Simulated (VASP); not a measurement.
# Density of states of Al₂Au

Al₂Au, cubic, space group Fm3̄m (No. 225), with a = 6.005 Å. Calculated in VASP with the r²SCAN functional (a plane-wave cutoff of 450 eV and 13 × 13 × 13 k-points). The cell was relaxed with r²SCAN. Zero is the Fermi level.

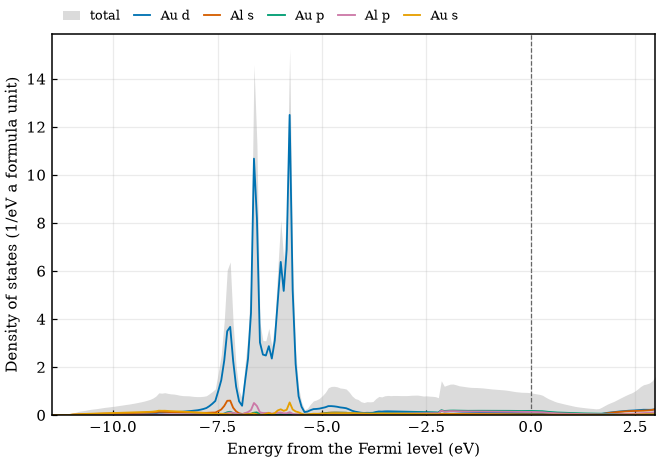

The density of states at the Fermi level is 0.92 per eV and formula unit. The filled states reach without a break from zero down to about −11.0 eV and hold 17 electrons a formula unit; taken together they are mainly Au d (about 50 %). Shares are parts of the total, and like the curves by orbital they count only what lies inside spheres round the atoms. The run leaves out spin–orbit coupling, which for Au splits and shifts bands noticeably.

Run time: 3.6 min on 2 MPI ranks of Intel Xeon Platinum 8259CL at 2.50GHz (Skylake/Cascade Lake), shared host (VASP, SCF and DOS, r2SCAN, Al2Au, 3 atoms, k-mesh 13×13×13, cutoff 450 eV).
